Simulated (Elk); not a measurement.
# Refractive index and extinction of LiBr

LiBr (space group Fm3̄m, No. 225), a = 5.501 Å. The response was computed with PBEsol in Elk, from independent transitions between the bands, on a mesh of 15 × 15 × 15 k-points, with Lorentzian lines of 0.20 eV full width, widened afterwards by a Gaussian of 0.40 eV to dampen the ripples of the k-mesh. The curves follow from the dielectric function.

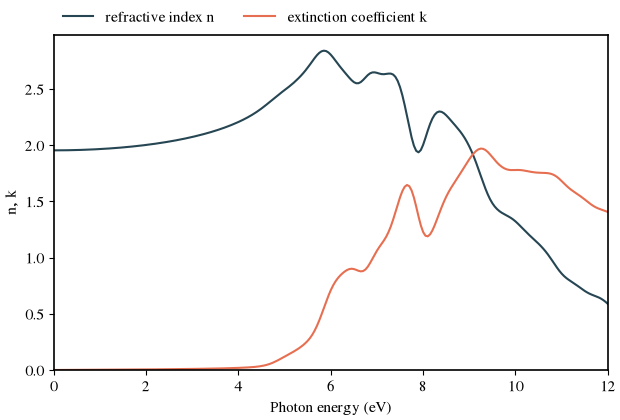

Far below the gap n is 1.95, and at 3 eV it has grown to 2.07. The smallest vertical gap on the mesh is 4.77 eV. k, which sets how fast the wave dies away, is largest at 9.2 eV (1.97).

Small bumps, above all near the onset, can be left over from the k-mesh. Excitons, which would raise the index near the gap, are left out. Local fields are left out too. Since PBEsol tends to underestimate gaps, a measured index is probably lower.

Measured cost of this study's runs, whether or not they are used above (Elk, PBEsol, LAPW, LiBr, 2 atoms, k-mesh 15×15×15), all on 4 threads of Intel Xeon Platinum 8488C (Sapphire Rapids), shared host:

| run | wall time |
| --- | --- |
| SCF | 11 s |
| independent-particle spectrum | 7.4 s |

Each time is that of one step. Some steps read the files of earlier runs, which need not all be listed here.
